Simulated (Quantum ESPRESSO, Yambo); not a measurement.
# Excitons of TePb (Fm-3m) on ever denser meshes, part 4 of 4

Aim: follow the lowest exciton of TePb (Fm-3m) as the mesh is refined.

Quantum ESPRESSO 7.5 and Yambo 5.3.0; PBE and many-body steps on it, plane waves. Known limits of the many-body steps: not at the basis limit; model gap, bands may invert with spin-orbit coupling; mesh may overstate the screening; no spin-orbit coupling; coarse k mesh; bindings not settled in the k mesh.

So far. Step 16 (Triplet (no exchange term)): The lowest triplet lies at 0.827 eV; without spin-orbit coupling triplets are dark, so no spectrum is read. Step 17 (Empty states on the mesh, 10×10×10 mesh, 38 bands): On this mesh the gap is 0.738 eV.

## (19) k mesh (10×10×10)

This step: Bethe-Salpeter equation on PBE with a scissors shift, plane waves, norm-conserving pseudopotentials.

bse12.in reads:

```
optics
bss
bse
em1s
dipoles
rim_cut
RandQpts= 1000000
RandGvec= 1 RL
Chimod= "HARTREE"
BSKmod= "SEX"
BSEmod= "resonant"
BSSmod= "d"
BSENGexx= 20 Ry
BSENGBlk= 4 Ry
% BSEQptR
 1 | 1 |
%
% BSEBands
 22 | 25 |
%
% BEnRange
 0 | 3 | eV
%
% BDmRange
 0.1 | 0.1 | eV
%
BEnSteps= 61
% BLongDir
 1 | 0 | 0 |
%
% BndsRnXs
 14 | 38 |
%
NGsBlkXs= 4 Ry
% LongDrXs
 1 | 1 | 1 |
%
% KfnQP_E
 0.13 | 1.0 | 1.0 |
%
WRbsWF
FFTGvecs= 40 Ry
```

Run with:

```bash
> OMP_NUM_THREADS=1 mpirun -n 8 yambo -F bse12.in -J bse12 -C bse12 > bse12.log
```

The log of the run:

```text
 Yambo, version 5.3.0

 [02] CORE Variables Setup
 =========================

  [... cell, symmetries and grids as in the set-up ...]

  [02.05] Energies & Occupations
  ==============================

  [X] === General ===
  [X] Electronic Temperature                        :  0.000000  0.000000 [eV K]
  [X] Bosonic    Temperature                        :  0.000000  0.000000 [eV K]
  [X] Finite Temperature mode                       : no
  [X] El. density                                   :  0.68189E+24 [cm-3]
[...]
==========================================================

   [BSE] Exchange components :   725
   [BSE] Correlation components :    65   385

    [08.01.05.01] Screened interaction header I/O
    =============================================

    [08.01.05.02] Main kernel loop
    ==============================

    [08.01.05.03] Wave-Function Phases
    ==================================

    [BSE] WF phases found       :  81.67110 [o/o]

   [08.01.06] BSE solver(s) @q1
   ============================

   [SLK-Digonalization]  Pools        :  2
   [SLK-Digonalization]  BLACS grid   :  2  2

   [08.01.07] Diago Solver @q1
   ===========================

 [11] Game Over & Game summary
```

Numbers from this step:

```
transitions in the window                                      : 4000
direct gap of the transition levels                            : 0.8678 eV
lowest state                                                   : 0.8367 eV
first strong exciton (over a fiftieth of the strongest listed) : 0.8368 eV
binding of the lowest state below the direct gap               : 0.03110 eV
Coulomb term of one mesh cell                                  : 0.03761 eV
```

The binding is 0.83 times the screened Coulomb term of one mesh cell (0.04 eV), so it is not shown settled.

The lowest state lies at 0.837 eV, 0.031 eV under the direct gap.

Field along x; broadening 0.1 eV; transition window only. Limits: finite bands, cutoff and mesh; mesh may overstate the screening; no spin-orbit coupling; exciton not shown settled in the k mesh. Table of ε₂ by photon energy; read off at these points:

```tsv
photon energy (eV)	BSE	no electron-hole interaction
0.000	0.669	0.552
0.250	0.902	0.725
0.500	1.32	1.02
0.750	2.51	1.75
1.000	3.65	2.60
1.250	8.96	5.11
1.500	27.3	16.6
1.750	77.6	37.9
2.000	96.0	61.0
2.100	72.1	88.6
2.250	36.8	68.2
2.500	19.4	33.1
2.750	15.0	22.1
3.000	8.94	14.9
```

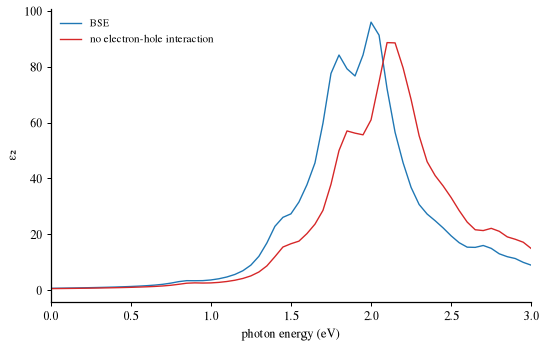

ε₂ against photon energy.

The window of bands is narrower than in the first exciton run, so this row is not like for like with it.

The program warns that the window of bands cuts a degenerate level, which breaks the symmetry of states and spectrum.

## (20) Triplet (no exchange term)

bse13.in, as its differences from bse12.in of step 19:

```diff
@@ -12,3 +12,3 @@
 BSSmod= "d"
-BSENGexx= 20 Ry
+BSENGexx= 1 RL
 BSENGBlk= 4 Ry
```

Run with:

```bash
> OMP_NUM_THREADS=1 mpirun -n 8 yambo -F bse13.in -J bse13,bse12_W -C bse13 > bse13.log
```

The log of the run:

```text
 Yambo, version 5.3.0

 [02] CORE Variables Setup
 =========================

  [... cell, symmetries and grids as in the set-up ...]

  [02.05] Energies & Occupations
  ==============================

  [X] === General ===
  [X] Electronic Temperature                        :  0.000000  0.000000 [eV K]
  [X] Bosonic    Temperature                        :  0.000000  0.000000 [eV K]
  [X] Finite Temperature mode                       : no
  [X] El. density                                   :  0.68189E+24 [cm-3]
[...]
=========================================

  [WARNING] [r,Vnl^pseudo] included in position and velocity dipoles.

  [WARNING] In case H contains other non local terms, these are neglected

 [07] Static Dielectric Matrix
 =============================

    [08.01.05.02] Main kernel loop
    ==============================

    [08.01.05.03] Wave-Function Phases
    ==================================

    [BSE] WF phases found       :  81.67110 [o/o]

   [08.01.06] BSE solver(s) @q1
   ============================

   [SLK-Digonalization]  Pools        :  2
   [SLK-Digonalization]  BLACS grid   :  2  2

   [08.01.07] Diago Solver @q1
   ===========================

 [11] Game Over & Game summary
```

The lowest triplet lies at 0.835 eV; without spin-orbit coupling triplets are dark, so no spectrum is read.

The program warns that the window of bands cuts a degenerate level, which breaks the symmetry of states and spectrum.

## (21) Spectrum in a wider window

bse14.in reads:

```
optics
bss
bse
em1s
dipoles
rim_cut
RandQpts= 1000000
RandGvec= 1 RL
Chimod= "HARTREE"
BSKmod= "SEX"
BSEmod= "resonant"
BSSmod= "h"
BSENGexx= 20 Ry
BSENGBlk= 4 Ry
% BSEQptR
 1 | 1 |
%
% BSEBands
 21 | 30 |
%
% BEnRange
 0 | 6 | eV
%
% BDmRange
 0.1 | 0.1 | eV
%
BEnSteps= 121
% BLongDir
 1 | 0 | 0 |
%
% BndsRnXs
 14 | 38 |
%
NGsBlkXs= 4 Ry
% LongDrXs
 1 | 1 | 1 |
%
% KfnQP_E
 0.13 | 1.0 | 1.0 |
%
BSHayTrs= -0.02
FFTGvecs= 40 Ry
```

Run with:

```bash
> OMP_NUM_THREADS=1 mpirun -n 8 yambo -F bse14.in -J bse14,bse12_W -C bse14 > bse14.log
```

The log of the run:

```text
 Yambo, version 5.3.0

 [02] CORE Variables Setup
 =========================

  [... cell, symmetries and grids as in the set-up ...]

  [02.05] Energies & Occupations
  ==============================

  [X] === General ===
  [X] Electronic Temperature                        :  0.000000  0.000000 [eV K]
  [X] Bosonic    Temperature                        :  0.000000  0.000000 [eV K]
  [X] Finite Temperature mode                       : no
  [X] El. density                                   :  0.68189E+24 [cm-3]
[...]
============================

   [08.01.07] Haydock Solver in the optics basis @q1 using the hermitian scheme
   ============================================================================

   Accuracy (requested)      : -0.020000 [o/o]

   [WARNING] [EPS_extend] Possible inaccuracy in the EPS prolungation

   [WARNING] [EPS_extend] Possible inaccuracy in the EPS prolungation

   [WARNING] [EPS_extend] Possible inaccuracy in the EPS prolungation

[...]
[WARNING] [EPS_extend] Possible inaccuracy in the EPS prolungation

   [WARNING] [EPS_extend] Possible inaccuracy in the EPS prolungation
   Iterations                :  114

 [11] Game Over & Game summary
```

Numbers from this step:

* transitions in the window: 21000
* direct gap of the transition levels: 0.8678 eV

The ε₂ has structure finer than the step of the table below, so its rows give means over 0.5 eV, whole bins alone (the curve runs from 0 to 6 eV). Peaks (eV: height): BSE 2.00: 98.7; no electron-hole interaction 2.15: 90.5.

Field along x; broadening 0.1 eV; transition window only. Limits: finite bands, cutoff and mesh; mesh may overstate the screening; no spin-orbit coupling; exciton not shown settled in the k mesh. Table of ε₂ by photon energy; means over each step:

```tsv
photon energy (eV)	BSE	no electron-hole interaction
0.5	1.62	1.20
1.0	5.53	3.53
1.5	38.0	20.4
2.0	76.5	68.5
2.5	22.5	37.5
3.0	10.5	16.9
3.5	5.18	8.53
4.0	3.22	5.17
4.5	2.11	2.92
5.0	1.75	2.25
5.5	2.61	2.81
```

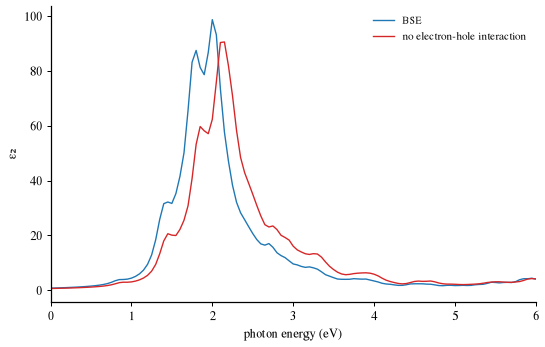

ε₂ against photon energy.

The program warns that the window of bands cuts a degenerate level, which breaks the symmetry of states and spectrum.

## (22) The runs together

```tsv
run	mesh	transitions	broadening (eV)	direct gap (eV)	lowest state (eV)	binding (eV)	mesh cell's term (eV)	tallest peak (eV)	height
excitons	4×4×4	1152	0.1	0.868	0.833	0.035	0.066	1.35	111
triplet (no exchange term)	4×4×4	1152	0.1	0.868	0.806	0.062	0.066	-	-
k mesh (6×6×6)	6×6×6	3240	0.1	0.868	0.822	0.045	0.060	1.95	110
triplet (no exchange term)	6×6×6	3240	0.1	0.868	0.814	0.054	0.060	-	-
k mesh (8×8×8)	8×8×8	3072	0.1	0.868	0.831	0.037	0.046	1.85	105
triplet (no exchange term)	8×8×8	3072	0.1	0.868	0.827	0.041	0.046	-	-
k mesh (10×10×10)	10×10×10	4000	0.1	0.868	0.837	0.031	0.038	2.00	96.0
triplet (no exchange term)	10×10×10	4000	0.1	0.868	0.835	0.033	0.038	-	-
spectrum in a wider window	10×10×10	21000	0.1	0.868	-	-	-	2.00	98.7
```

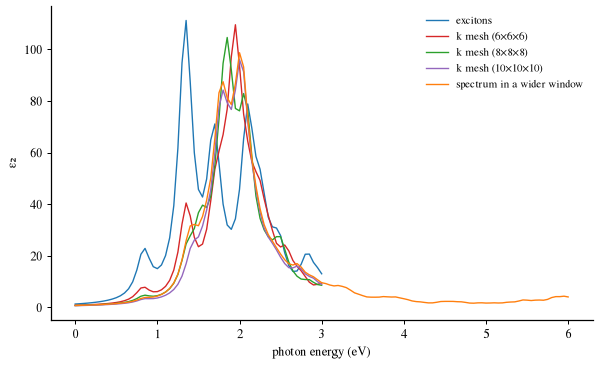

The spectra of the runs.

## (23) Results

- excitons: lowest state 0.833 eV (not settled in the k mesh)
- triplet (no exchange term): lowest state 0.806 eV (not settled in the k mesh)
- k mesh (6×6×6): lowest state 0.822 eV (not settled in the k mesh)
- triplet (no exchange term): lowest state 0.814 eV (not settled in the k mesh)
- k mesh (8×8×8): lowest state 0.831 eV (not settled in the k mesh)
- triplet (no exchange term): lowest state 0.827 eV (not settled in the k mesh)
- k mesh (10×10×10): lowest state 0.837 eV (not settled in the k mesh)
- triplet (no exchange term): lowest state 0.835 eV (not settled in the k mesh)
- spectrum in a wider window: tallest peak 2.0 eV

On the 4×4×4 mesh the lowest exciton lies at 0.833 eV, 0.035 eV below the direct gap; one cell of the mesh carries a screened Coulomb term of 0.07 eV, so this binding is not shown settled. Triplet (no exchange term), against «excitons (4×4×4)»: the lowest state moves by −0.027 eV (keys changed: BSENGexx). Triplets are dark. k mesh (6×6×6), against «excitons (4×4×4)»: the lowest state moves by −0.010 eV (keys changed: BSEBands, the mesh and the band window). Triplet (no exchange term), against «k mesh (6×6×6)»: the lowest state moves by −0.008 eV (keys changed: BSENGexx). Triplets are dark. k mesh (8×8×8), against «k mesh (6×6×6)»: the lowest state moves by +0.008 eV (keys changed: BSEBands, the mesh and the band window). Triplet (no exchange term), against «k mesh (8×8×8)»: the lowest state stays within 0.01 eV (keys changed: BSENGexx). Triplets are dark. k mesh (10×10×10), against «k mesh (8×8×8)»: the lowest state stays within 0.01 eV (keys changed: BSEBands, the mesh and the band window). Triplet (no exchange term), against «k mesh (10×10×10)»: the lowest state stays within 0.01 eV (keys changed: BSENGexx). Triplets are dark. Spectrum in a wider window, against «k mesh (10×10×10)»: the tallest peak stays (keys changed: BSEBands, BSSmod, BSHayTrs, BEnRange, BEnSteps and the band window). A rigid shift treats all transitions alike. In the G0W0 table the openings from the upper filled bands to the empty bands at the same k run from +0.13 to +0.52 eV (median +0.42), where the shift is +0.13 eV, so peaks stand off by such differences. Lines within a few meV of each other can be one level split by numerical noise, or distinct levels. Screening is static and electronic alone, and only transitions inside the band window count. Where an edge is built on 6p states of lead, bismuth or thallium, scalar-relativistic gaps usually stand too wide, by a few tenths to over one eV. The RPA ε∞ on this mesh reaches over 25; with a narrow direct gap a coarse mesh can overstate it, and the correction is then too small. The many-body steps are scalar-relativistic: spin-orbit coupling is not in them.

[Paths, hosts, dates, memory and timing lines, banners, echoed tables and standing remarks are left out of the program output.]

[Logs are printed without paths, hosts, clocks, repeated set-up lines and the standing remarks that a program may print on its own settings, such as how far it seeks lower states.]

[Runs of the session that timed out or met a known fault of the program may be left out.]

[Hosts, paths, dates, database ids (printed as entryN), source tags and the programs' standing remarks are cut or masked in the printed files.]
